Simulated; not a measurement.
# Charge state +2 of Ti_i (4-fold void) in TiO2 (Pbcn), part 2 of 2

Wanted: the geometry of Ti_i (4-fold void) at charge +2 in TiO2 (Pbcn), and the states that it brings. We take a cell of 96 host atoms with 1 Ti put in.

Plane-wave PAW DFT, r2SCAN; relaxation and single points of a defect supercell at fixed charge in a uniform background.

So far: Set-up; Relaxation, r2SCAN.

### Step 2. Relaxation, r2SCAN (continued)

Level of this step: plane-wave PAW DFT, r2SCAN; relaxation of all atoms of a defect supercell at fixed charge in a uniform background; PAW set soft_1.

The steps of the relaxation:

| step | energy less that of the first step (eV) | largest force component (eV/Å) |
| --- | --- | --- |
| 1 | 0.0000 | 24.3342 |
| 2 | -9.8080 | 15.4303 |
| 3 | -12.9857 | 4.3120 |
| 4 | -13.9271 | 0.6497 |
| 5 | -14.0816 | 0.3689 |
| 6 | -14.1123 | 0.0940 |
| 7 | -14.1157 | 0.0307 |
| 8 | -14.1163 | 0.0130 |

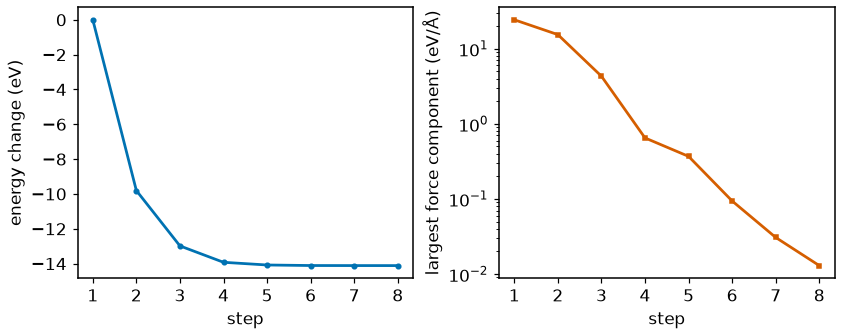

Energy and largest force along the relaxation.

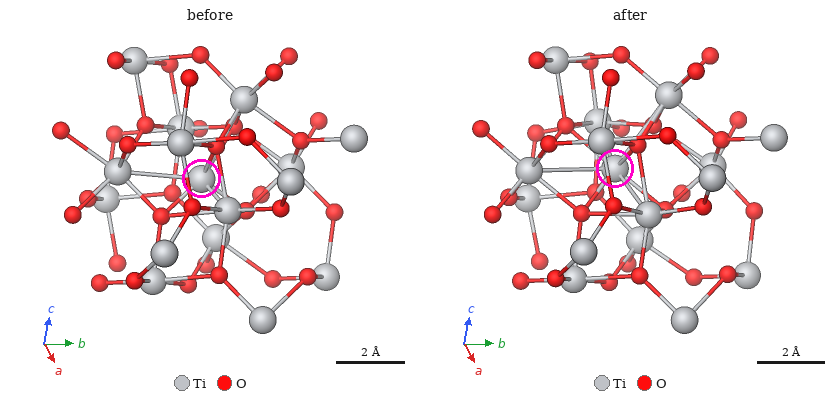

Before and after: the atoms that start within 5 Å of the centre. Ti97, which moves most, is ringed if it is among them.

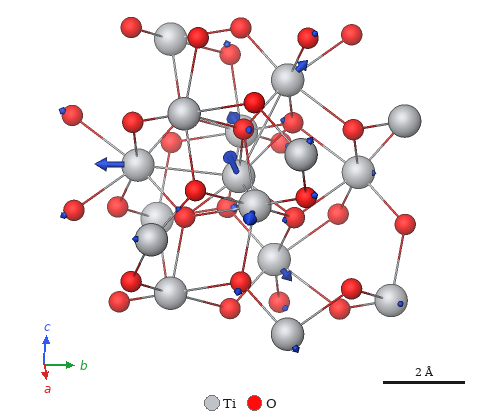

Displacements in the relaxation from the typed sites near the centre, exaggerated, the mean shift taken out; the longest in the cell stands for 0.57 Å.

The atoms that moved most (Å, from the sites as typed, ahead of the random displacement, the mean shift of all atoms taken out):

| atom | dx | dy | dz | length |
| --- | --- | --- | --- | --- |
| Ti97 | -0.564 | -0.047 | -0.034 | 0.566 |
| Ti25 | 0.007 | -0.329 | 0.000 | 0.329 |
| Ti52 | 0.261 | -0.068 | -0.033 | 0.271 |
| Ti4 | -0.253 | -0.066 | 0.034 | 0.263 |
| Ti3 | 0.015 | 0.113 | -0.130 | 0.172 |
| Ti15 | -0.004 | 0.112 | 0.131 | 0.172 |
| Ti51 | 0.039 | 0.045 | -0.064 | 0.088 |
| Ti63 | -0.031 | 0.044 | 0.065 | 0.084 |

The largest force component ends at 0.0130 eV/Å, within the tolerance of 0.02 eV/Å. The energy fell by 14.12 eV, counted from the randomly displaced start.

Neighbours of Ti97 at the end:

| atom | distance (Å) |
| --- | --- |
| O12 | 1.951 |
| O9 | 1.953 |
| O30 | 1.963 |
| O31 | 1.965 |
| O10 | 1.984 |
| O23 | 1.985 |
| Ti4 | 2.543 |
| Ti52 | 2.544 |

### Step 3. Single point on the relaxed structure

Defect states can disperse in a cell of this size, so the energy is taken again at a 2×2×2 shifted mesh, on the relaxed structure. This run also reports how far each state near the gap is spread.

The sampling is now a 2×2×2 shifted mesh.

Contents of qp2.point/input.yaml:

```yaml
crystal:
  checkpoint: "../qp2.relax.run"
  host: checkpoint
total_charge: 2
basis:
  ecutwfc: 500
  xc_grid: 2
hamiltonian:
  xc: r2scan
  pseudopotentials: { kind: paw, paw: { folder: soft_1 } }
kpoints:
  mp_grid: { grid: [2, 2, 2], shift: [0.5, 0.5, 0.5] }
scf:
  occupations: { method: fermi_dirac, width: 0.01 }
  max_iter: 60
output:
  forces: true
  eigenvalues: true
  charged_corrections:
    epsilon: [8.12, 6.56, 7.66]
    static_epsilon: [96.87, 32.6, 88.33]
    defect_position: [0.312369, 0.062218, 0.378465]
  eigenstates: { localisation: true }
  populations: true
checkpoint:
  read: "../qp2.relax.run"
  write: "../qp2.point.run"
  compress: false
  write_wavefunctions: false
  write_every: 100000
```

On the command line:

```console
dft run input.yaml --threads 5 --pin off --max-ram 37683MiB --backend cuda --events-out ev --progress --plain --runs-dir out
```

Numbers of over 12 decimals in the logs are rounded to 6 here.

Log:

```text
[...]
crystal.checkpoint: the structure is that of <dir>, a `relax` run, at its step 8: its result, under r2scan at a charge of 2 e; 97 atoms read, 0 with a starting moment; crystal.structure_sha256 for this input is
[...]
GPU FFT provider: cuFFT
GPU libraries: cuBLAS 13.8.2, cuFFT 12.4.0, cuSOLVER 12.3.4
Crystal: 97 atoms, lattice volume = 981.528 Å³
Basis set: ecut = 500 eV, 24899 PW (Γ), exchange–correlation on 144×162×144 points (8 copies of the dense FFT grid, shifted against one another)
Bands: 486, of which v1, the nominal top of the filled ones, is band 389 counted from 1 (388 counted from 0)
Symmetry: 1 space group operations
[...]
k-points: 4 of 8 (time reversal used)
[...]
Stability of the state it starts from, as read at its close in the unpolarized treatment: not read negative (Ritz values of 1 − χ₀K, real part plus size of imaginary part, from 1.0 to 1.2, by its mixing steps under no symmetry)
[...]
GPU buffer pool allocated for 419904 grid points (all kernels)
[...]
SCF iter   8: F=-119211.026711 eV  HF=-119211.026711 eV  |F-HF|=2.28e-9  |Δ(HF+E_count)|=   1.04e-8  Δρ=1.14e-6  dr2=1.29e-8  dr2_τ=1.00e-9  ethr=1.29e-11  ⟨swp⟩=3.0  Hψ=4952  notcnv=0
SCF 1 converged in 8 iterations: F = -119211.026711 eV  dr2 = 1.29e-8
[...]
SCF converged after 8 iterations
Free energy (F): -119211.026711 eV
[...]
Internal energy: -119211.026711 eV  (E = F + TS)
E sigma→0 (E₀):  -119211.026711 eV
Fermi energy:    11.668439 eV
[...]
--- Forces (eV/Å), atoms counted from 1 ---
  atom   1  Ti    -0.02067816    -0.02994054    -0.01961479
  atom   2  Ti     0.00426830    -0.00726905     0.01548035
  [... 6 atoms left out ...]
  atom   9  O      0.00500314     0.00891628    -0.00991951
  atom  10  O     -0.00188377    -0.00220728    -0.00667144
  [... 1 atom left out ...]
  atom  12  O     -0.00650179     0.01568150     0.00861613
  [... 2 atoms left out ...]
  atom  15  Ti     0.00476583    -0.01575133    -0.01997157
  [... 7 atoms left out ...]
  atom  23  O     -0.00464783     0.00333325     0.01300241
  [... 1 atom left out ...]
  atom  25  Ti     0.00142922     0.01489211    -0.00341542
  [... 4 atoms left out ...]
  atom  30  O     -0.01945109     0.00078469     0.01370113
  atom  31  O      0.00387766    -0.01654235    -0.01477034
  [... 20 atoms left out ...]
  atom  52  Ti    -0.03496789     0.02598250     0.01103083
  [... 44 atoms left out ...]
  atom  97  Ti     0.02129385    -0.00498931     0.00254017
  max |Σ_I F_I| component: 6.14e-3 eV/Å
[...]
F Makov-Payne    = n/a  (the rows are of the electrons' constant alone; dft place-levels tells what screens the charge)
[...]
--- Band table (eV) ---
[...]
[... further k-points left out ...]
--- Löwdin populations: 97 sites ---
  site symbol       q [e]
     0     Ti     10.5008
     1     Ti     10.4895
  [... 6 atoms left out ...]
     8      O      6.7420
     9      O      6.7491
  [... 1 atom left out ...]
    11      O      6.7415
  [... 2 atoms left out ...]
    14     Ti     10.5310
  [... 7 atoms left out ...]
    22      O      6.7495
  [... 1 atom left out ...]
    24     Ti     10.5769
  [... 4 atoms left out ...]
    29      O      6.7417
    30      O      6.7420
  [... 20 atoms left out ...]
    51     Ti     10.5877
  [... 44 atoms left out ...]
    96     Ti     10.8244
  spilling = 0.003181 (of n_electrons = 778.000000)
```

Elapsed: 9.9 s, on 1 × NVIDIA H100 80GB HBM3 with 5 threads of AMD EPYC 7R13 (Zen 3), shared host; peak memory 2.9 GiB; 34 s of CPU time.

Reading the cycles: dr2 is the Hartree energy of the density residual (eV), the measure of convergence; HF is the Harris–Foulkes estimate of the energy, which meets the free energy F at convergence.

Under r2SCAN at a 2×2×2 shifted mesh the largest force component on this structure is 0.05 eV/Å.

States next to the filling edge at the first k-point, on the run's own zero (eigenstates.tsv). The participation number counts the atoms that a state is spread over, of 97; bands count from 0.

| spin | band | energy (eV) | occupation | participation | largest share on | share |
| --- | --- | --- | --- | --- | --- | --- |
| both | 383 | 8.577 | 2.00 | 47.8 | O45 | 0.06 |
| both | 384 | 8.599 | 2.00 | 47.7 | O72 | 0.05 |
| both | 385 | 8.635 | 2.00 | 37.5 | O29 | 0.06 |
| both | 386 | 8.651 | 2.00 | 34.8 | O6 | 0.06 |
| both | 387 | 8.714 | 2.00 | 52.8 | O35 | 0.04 |
| both | 388 | 11.377 | 2.00 | 11.6 | Ti97 | 0.22 |
| both | 389 | 11.945 | 0.00 | 18.7 | Ti25 | 0.15 |
| both | 390 | 11.992 | 0.00 | 30.1 | Ti25 | 0.10 |
| both | 391 | 12.048 | 0.00 | 32.6 | Ti85 | 0.08 |
| both | 392 | 12.061 | 0.00 | 38.8 | Ti38 | 0.05 |
| both | 393 | 12.083 | 0.00 | 33.6 | Ti73 | 0.08 |

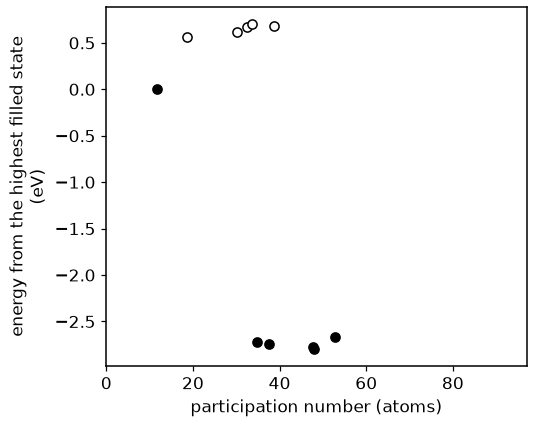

States next to the filling edge at the first k-point: energy against spread. Filled marks are occupied, open marks empty.

Under r2SCAN at the first k-point of a 2×2×2 shifted mesh, the highest filled state is spread over 12 of 97 atoms, and the lowest empty one, 0.57 eV above it, is spread over 19 of 97 atoms.

Löwdin populations of the atoms near the centre, and their excess over far atoms of the same element, which can also hold differences between inequivalent host sites (the log counts sites from 0):

| atom | distance from the centre (Å) | electrons | excess |
| --- | --- | --- | --- |
| Ti97 | 0.57 | 10.824 | 0.335 |
| O23 | 1.68 | 6.750 | 0.057 |
| O9 | 1.69 | 6.742 | 0.049 |
| O31 | 1.73 | 6.742 | 0.049 |
| Ti52 | 1.98 | 10.588 | 0.098 |
| O12 | 2.26 | 6.742 | 0.048 |
| O30 | 2.37 | 6.742 | 0.049 |
| O10 | 2.38 | 6.749 | 0.056 |

From the caveats of place-levels on the r2SCAN run of this state at a 2×2×2 shifted mesh, each cut to its opening words:

- charge +2: it parts from the run at its places by a charge that spreads by about 4.4 Å along one vector (1.9 Å or more is wide), by its potential at epsilon [8.12, 6.56, [...]
- charge +2: its displacements don't fall off away from the defect: farther atoms stand 0.017 Å off the host's places

### Step 4. Outcome

```json
{
 "charge": "+2",
 "total moment": "none, the run has no spin polarisation",
 "energy gained in the first finished relaxation of this state as set up": "14.12 eV, from the start as set up",
 "largest displacement from the places given at the start": "0.57 Å",
 "neighbours of Ti97": "O 1.95, O 1.95, O 1.96, O 1.96, O 1.98, O 1.99 Å",
 "highest filled state at the first k-point": "spread over 12 of 97 atoms",
 "lowest empty state at the first k-point": "0.57 eV above it, spread over 19 of 97 atoms"
}
```

At charge +2 the cell relaxes by 14.12 eV from its start (a figure that depends in part on that start) in its first finished relaxation; after the last one (r2SCAN) atoms stand up to 0.57 Å from the places given at the start; at the first k-point the highest filled state is spread over 12 of 97 atoms and the lowest empty one lies 0.57 eV above it. place-levels (r2SCAN) holds charge +2 at 0 μB (lowest) and 2 μB (0.15 eV over the lowest), and puts (+3/+2) at 2.70 eV and (+2/+1) at 2.96 eV above the valence top, with a gap of 3.05 eV. The energy fell by 14.116 eV from the randomly displaced start; against the sites as typed, Ti97 ends farthest off, by 0.57 Å, once the mean shift is taken out. Against a neutral run at the same places, place-levels reads the difference in charge as wide (4.42 Å where it is widest against the cell, wide from 1.91 Å); the carrier so read can be that of either run. Limits: r2SCAN makes the gap too small and tends to spread out bound carriers.

[Logs are printed without paths, hosts, clocks, repeated set-up lines and the standing remarks that a program may print on its own settings, such as how far it seeks lower states.]

[Hosts, paths, dates, database ids (printed as entryN), source tags and the programs' standing remarks are cut or masked in the printed files.]

[A defect's name tells the site on which it was built; relaxed atoms can leave that site.]

[For some hosts the program warned that the k-mesh of the response run may be too coarse for force constants and the static dielectric constant; such warnings are not shown here.]
